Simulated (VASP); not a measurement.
# NiTe2 (Melonite): structure and properties in VASP, part 4 of 6

What structure and properties does r2SCAN + rVV10 give NiTe2 (Melonite), and how near are they to the measured ones? The start is a cell from a database of measured crystal structures.

VASP 6.6.1, plane waves and PAW; the level of theory is named at each step.

So far. Step 3 (Single point with fields (r2SCAN + rVV10)): In this run the pressure is -0.05 GPa, small enough to go on. Step 4 (Band structure (r2SCAN + rVV10)): There is no gap at this level. The relaxed cell has a = 3.858, c = 5.256 Å (conventional setting).

The database entry behind the starting cell differs from later determinations by our own check (c about 0.7 % long), so it need not match the best structure at ambient conditions.

**5. Density of states (r2SCAN + rVV10)**

Level of this step: r2SCAN with rVV10, spin-polarised from a ferromagnetic start; plane waves and PAW (Ni, Te) (VASP).

Here the states are counted by energy and projected on the atoms. The mesh is finer than in the run before.

File INCAR:

```
SYSTEM = NiTe2
PREC = Accurate
ENCUT = 400
EDIFF = 1E-06
NELM = 100
ISMEAR = -5
SIGMA = 0.05
LREAL = .FALSE.
ALGO = Normal
METAGGA = R2SCAN
LUSE_VDW = .TRUE.
IVDW_NL = 2
BPARAM = 11.95
CPARAM = 0.0093
LASPH = .TRUE.
NBANDS = 25
ISPIN = 2
MAGMOM = 0.227 0.005 0.005
LMAXMIX = 4
LORBIT = 11
LWAVE = .FALSE.
LCHARG = .FALSE.
KPAR = 2
NEDOS = 2001
```

File POSCAR:

```
NiTe2
1.0
    3.8581122831      0.0000000000      0.0000000000
   -1.9290561415      3.3412232478      0.0000000000
    0.0000000000      0.0000000000      5.2562378398
Ni Te
1 2
Direct
    0.0000000000      0.0000000000      0.0000000000
    0.3333333333      0.6666666667      0.2478303056
    0.6666666667      0.3333333333      0.7521696944
```

File KPOINTS:

```
Automatic mesh
0
Gamma
12 12 8
0 0 0
```

PAW data sets: Ni and Te (PBE family, release 64).

Started as:

```sh
> mpirun -np 2 vasp_std
```

The program printed:

```text
[... set-up lines as in an earlier step ...]
 entering main loop
       N       E                     dE             d eps       ncg     rms          rms(c)
Total rVV10 correction in eV:      0.5391406    29.8114347
Total rVV10 correction in eV:      0.5391406    29.8114347
DAV:   1     0.532621829237E+02    0.53262E+02   -0.72408E+03 13204   0.659E+02
DAV:   2    -0.593765124214E+02   -0.11264E+03   -0.10474E+03 14613   0.171E+02
DAV:   3    -0.669337845838E+02   -0.75573E+01   -0.74551E+01 16490   0.497E+01
DAV:   4    -0.670804099176E+02   -0.14663E+00   -0.14644E+00 15511   0.696E+00
DAV:   5    -0.670851387791E+02   -0.47289E-02   -0.47235E-02 17325   0.132E+00    0.141E+01
Total rVV10 correction in eV:      0.5214486    29.8114365
Total rVV10 correction in eV:      0.5214486    29.8114365
DAV:   6    -0.682196015485E+02   -0.11345E+01   -0.33112E+01 15759   0.850E+01    0.224E+01
Total rVV10 correction in eV:      0.5288632    29.8114371
Total rVV10 correction in eV:      0.5288632    29.8114371
DAV:   7    -0.630911626275E+02    0.51284E+01   -0.55705E+00 16661   0.475E+01    0.636E+00
Total rVV10 correction in eV:      0.5305256    29.8114368
Total rVV10 correction in eV:      0.5305256    29.8114368
DAV:   8    -0.630474916712E+02    0.43671E-01   -0.22160E+00 17113   0.219E+01    0.490E+00
Total rVV10 correction in eV:      0.5301017    29.8114366
Total rVV10 correction in eV:      0.5301017    29.8114366
DAV:   9    -0.629293211589E+02    0.11817E+00   -0.45020E-01 16867   0.846E+00    0.123E+00
Total rVV10 correction in eV:      0.5310671    29.8114367
Total rVV10 correction in eV:      0.5310671    29.8114367
DAV:  10    -0.629320516870E+02   -0.27305E-02   -0.40560E-02 20554   0.203E+00    0.615E-01
Total rVV10 correction in eV:      0.5323677    29.8114367
Total rVV10 correction in eV:      0.5323677    29.8114367
DAV:  11    -0.629331210837E+02   -0.10694E-02   -0.41468E-03 15879   0.354E-01    0.275E-01
Total rVV10 correction in eV:      0.5326302    29.8114367
Total rVV10 correction in eV:      0.5326302    29.8114367
DAV:  12    -0.629329786003E+02    0.14248E-03   -0.82041E-05 18868   0.917E-02    0.183E-01
Total rVV10 correction in eV:      0.5326868    29.8114367
Total rVV10 correction in eV:      0.5326868    29.8114367
DAV:  13    -0.629327579861E+02    0.22061E-03   -0.83840E-05 16174   0.138E-01    0.108E-01
Total rVV10 correction in eV:      0.5328884    29.8114367
Total rVV10 correction in eV:      0.5328884    29.8114367
DAV:  14    -0.629325343660E+02    0.22362E-03   -0.21797E-04 16372   0.214E-01    0.104E-02
Total rVV10 correction in eV:      0.5328963    29.8114367
Total rVV10 correction in eV:      0.5328963    29.8114367
DAV:  15    -0.629325296363E+02    0.47298E-05   -0.29664E-05 15369   0.286E-02    0.827E-03
Total rVV10 correction in eV:      0.5328930    29.8114367
Total rVV10 correction in eV:      0.5328930    29.8114367
DAV:  16    -0.629325336056E+02   -0.39694E-05   -0.67255E-07  7753   0.764E-03    0.547E-03
Total rVV10 correction in eV:      0.5329184    29.8114367
Total rVV10 correction in eV:      0.5329184    29.8114367
DAV:  17    -0.629325348254E+02   -0.12197E-05   -0.35256E-06  7461   0.204E-02    0.326E-03
Total rVV10 correction in eV:      0.5329190    29.8114367
Total rVV10 correction in eV:      0.5329190    29.8114367
DAV:  18    -0.629325365698E+02   -0.17444E-05   -0.59596E-07  7173   0.619E-03    0.276E-03
Total rVV10 correction in eV:      0.5329175    29.8114367
Total rVV10 correction in eV:      0.5329175    29.8114367
DAV:  19    -0.629325363538E+02    0.21598E-06   -0.21773E-07  7057   0.314E-03
Total rVV10 correction in eV:      0.5329112    29.8114367
Total rVV10 correction in eV:      0.5329112    29.8114367
Total rVV10 correction in eV:      0.5329142    29.8114367
Total rVV10 correction in eV:      0.5329142    29.8114367
   1 F= -.62932536E+02 E0= -.62932536E+02  d E =0.000000E+00  mag=     0.0002
 -----------------------------------------------------------------------------
|                                                                             |
|           W    W    AA    RRRRR   N    N  II  N    N   GGGG   !!!           |
|           W    W   A  A   R    R  NN   N  II  NN   N  G    G  !!!           |
|           W    W  A    A  R    R  N N  N  II  N N  N  G       !!!           |
|           W WW W  AAAAAA  RRRRR   N  N N  II  N  N N  G  GGG   !            |
|           WW  WW  A    A  R   R   N   NN  II  N   NN  G    G                |
|           W    W  A    A  R    R  N    N  II  N    N   GGGG   !!!           |
|                                                                             |
|     Tetrahedron method does not include variations of the Fermi             |
|     occupations, so forces and stress will be inaccurate. We suggest        |
|     using a different smearing scheme ISMEAR = 1 or 2 for metals in         |
|     relaxations.                                                            |
|                                                                             |
 -----------------------------------------------------------------------------
```

Elapsed: 7.4 min, on 2 MPI ranks of Intel Xeon Platinum 8488C (Sapphire Rapids), shared host; peak memory 0.92 GiB; 15 min of CPU time.

From OUTCAR (step 5):

```text
   k-points           NKPTS =    131   k-points in BZ     NKDIM =    131   number of bands    NBANDS=     25

   NELECT =      22.0000    total number of electrons

 E-fermi :   8.1662

 spin component 1
 k-point     1 :       0.0000    0.0000    0.0000
  band No.  band energies     occupation
    ...
      5       4.2427      1.00000
      6       5.7106      1.00000
      7       5.7107      1.00000
      8       6.1897      1.00000
      9       8.3184      0.84102
     10       8.3184      0.43235
     11       9.0258      0.00000
     12       9.0258      0.00000
     13      10.5668      0.00000
     14      12.1016      0.00000
    ...

 k-point     2 :       0.0833   -0.0000    0.0000
  band No.  band energies     occupation
    ...
      6       5.6673      1.00000
      7       5.6783      1.00000
      8       6.1556      1.00000
      9       7.5722      1.01020
     10       7.8900      1.02768
     11       8.9166     -0.00484
     12       9.3772      0.00000
     13      10.4685      0.00000
     14      12.6457      0.00000
     15      14.1770      0.00000
    ...

  Total       -0.0632338     -0.0632338     -0.0884208     -0.0000000      0.0000000      0.0000000
  in kB       -1.4952187     -1.4952187     -2.0907855     -0.0000000      0.0000000      0.0000000
  external PRESSURE =      -1.6937410 kB  Pullay stress =       0.0000000 kB

 POSITION                                       TOTAL-FORCE (eV/Angst)
 -----------------------------------------------------------------------------------
      0.00000      0.00000      0.00000         0.000000      0.000000     -0.000000
     -0.00000      2.22748      1.30266         0.000000      0.000000     -0.058430
      1.92906      1.11374      3.95358        -0.000000      0.000000      0.058430
 -----------------------------------------------------------------------------------
    total drift:                               -0.000000     -0.000000     -0.000000

  FREE ENERGIE OF THE ION-ELECTRON SYSTEM (eV)
  ---------------------------------------------------
  free  energy   TOTEN  =       -62.9325363538 eV

  energy  without entropy=      -62.9325363538  energy(sigma->0) =      -62.93253635

 magnetization (x)
# of ion       s       p       d       tot
------------------------------------------
    1        0.000  -0.000   0.000   0.000
    2        0.000  -0.000   0.000  -0.000
    3        0.000  -0.000   0.000  -0.000
--------------------------------------------------
tot          0.000  -0.000   0.000   0.000

[... 6 parts as in an earlier step ...]

[... 15 further parts left out ...]
```

The moments of the start collapse, so the state is non-magnetic; other starts or orders were not tried. With tetrahedra the forces and stress of a metal are not exact derivatives of the energy.

Numbers from this step:

```yaml
scf_cycles: 19
irreducible_k_points: 131
free_energy_toten: -62.9325 eV
fermi_energy: 8.166 eV
pressure: -0.1694 GPa
dos_at_the_fermi_level: 1.438 states/eV/cell
```

The spin moment in the PAW sphere vanishes on all atoms.

The density of states has structure finer than the step of the table below, so its rows give means over 1 eV, whole bins alone (the curve runs from -12.0 to 6.27 eV). Peaks (eV: height): total -11.5: 3.07, -3.8: 5.40, -2.8: 5.36, -2.3: 15.3; Ni d -2.3: 13.3; Te p -5.7: 0.819, -3.8: 1.33, -2.9: 0.842, 1.5: 1.04; Ni p -3.8: 0.117, -2.1: 0.123, -1.5: 0.134, 5.7: 0.110; Te s -11.5: 2.07.

States under -12.0 eV and over 6.3 eV are left out; both spin channels agree and are summed. Table of density of states by energy, zero at the Fermi level; means over each step; values in states/eV/cell:

```csv
energy (eV),total,Ni d,Te p,Ni p,Te s,Ni s
-11,1.09,0.0306,0.00806,0.0179,0.754,0.00752
-10,0,0,0,0,0,0
-9,0,0,0,0,0,0
-8,0,0,0,0,0,0
-7,0.108,0.00535,0.0339,9.5e-4,0.00145,0.0133
-6,1.76,0.120,0.562,0.0379,0.0434,0.144
-5,1.55,0.208,0.488,0.0460,0.0539,0.0673
-4,3.15,1.16,0.824,0.0815,0.0446,0.0507
-3,3.84,2.20,0.659,0.0811,0.0245,0.0266
-2,5.18,3.82,0.472,0.0903,0.0336,0.0432
-1,1.74,0.578,0.529,0.0926,0.0372,0.00984
0,1.47,0.488,0.452,0.0399,0.0438,0.00919
1,2.02,0.579,0.764,0.0259,0.0374,0.0118
2,1.08,0.243,0.512,0.00847,0.00900,0.00302
3,0.00759,8.7e-4,4.6e-4,2.8e-5,4.3e-5,0.00119
4,0.832,0.0571,0.0711,0.0183,0.0129,0.146
5,1.41,0.0582,0.131,0.0600,0.0369,0.164
```

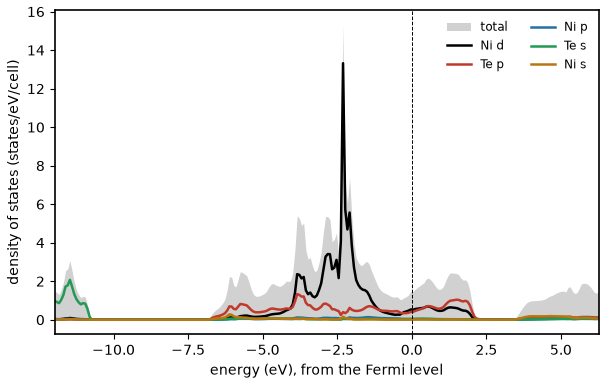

Density of states, plotted against energy.

Force by atom:

```csv
atom,x (eV/Å),y (eV/Å),z (eV/Å),size
Ni1,0.0000,0.0000,0.0000,0.0000
Te2,0.0000,0.0000,-0.0584,0.0584
Te3,0.0000,0.0000,0.0584,0.0584
```

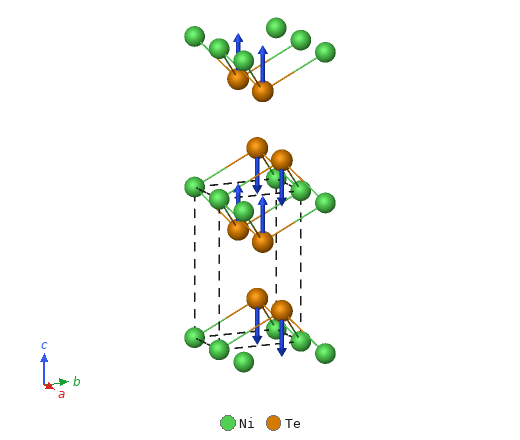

Force as arrows, the longest 0.0584 eV/Å. Bonds to atoms that aren't drawn are left out. 2×1×2 cells are drawn. Some periodic images of atoms are drawn too.

The finer mesh and the other smearing move the Fermi level by +0.07 eV from the 8×8×5 run, one measure of the sampling error in the zero of the bands above. Of the states within 0.3 eV of the Fermi level, the largest shares in the PAW spheres are Ni d 35 % and Te p 29 %. The rest lies in smaller channels or between the spheres.

(Continued in part 5 of 6.)

[Lines on the potential files, build, host, timing and source positions are cut from VASP's logs without a mark.]

[Logs are printed without paths, hosts, clocks, repeated set-up lines and the standing remarks that a program may print on its own settings, such as how far it seeks lower states.]

[Hosts, paths, dates, database ids (printed as entryN), source tags and the programs' standing remarks are cut or masked in the printed files.]

[A measured line is paired with the nearest computed mode of its activity, which favours agreement.]

[In band tables of VASP the shares of atoms and orbitals are scaled to a sum of 1 inside the atoms' spheres.]
